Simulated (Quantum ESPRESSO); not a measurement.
# XANES of Ir₂P at the P K edge

Ir₂P (space group Fm3̄m, No. 225); a = 5.535 Å. Nearest to the absorbing atom are eight Ir at 2.40 Å. The P K edge was computed with PBEsol in Quantum ESPRESSO's XSpectra, from dipole transitions into the empty bands. One of the 12 atoms of the repeated cell carries a core hole, and the excited electron sits in the lowest empty state. The lines are broadened by a Lorentzian of 0.4 eV half width that widens to 1.75 eV at 25 eV.

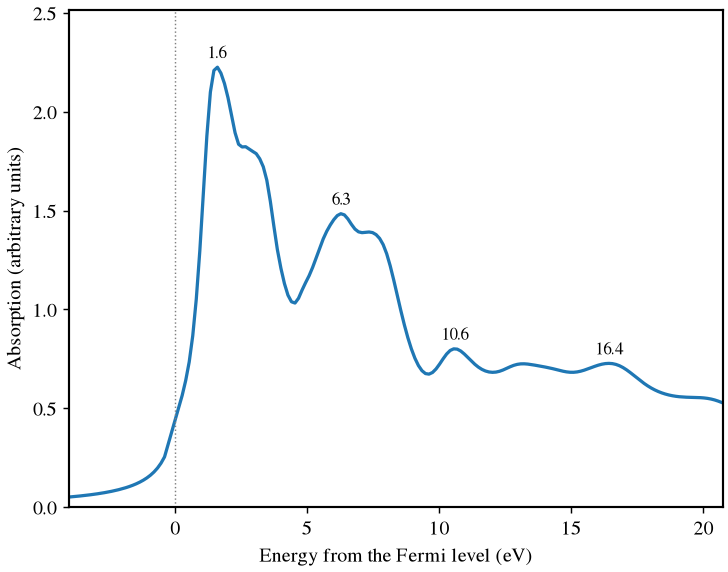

Since the electron starts in a 1s level, only empty states of p character at the P atom show. The strongest maximum lies 1.6 eV above the Fermi level, with others at 6.3 eV, 10.6 eV, 13.2 eV and 16.4 eV. It climbs through half its greatest height at 0.8 eV. The cell is small for a core hole: its images are 5.5 Å away. At the upper end the intensity may be too low, as the partial waves used there are incomplete.

Measured cost of the runs behind these results (PBEsol, PIr2, cutoff 40 Ry), all on 4 MPI ranks of Arm Neoverse V1, shared host:

| program | run | atoms | k-mesh | core hole | wall time |
| --- | --- | --- | --- | --- | --- |
| Quantum ESPRESSO's pw.x | SCF | 3 | 8×8×8 | – | 7.8 s |
| Quantum ESPRESSO's pw.x | SCF | 12 | 5×5×5 | XCH | 44 s |
| Quantum ESPRESSO's xspectra.x | absorption spectrum | 12 | 6×6×6 | XCH | 1.9 min |

Each time is that of one step. Some steps read the files of earlier runs, which need not all be listed here.

[This study's Quantum ESPRESSO runs used version 7.5.]
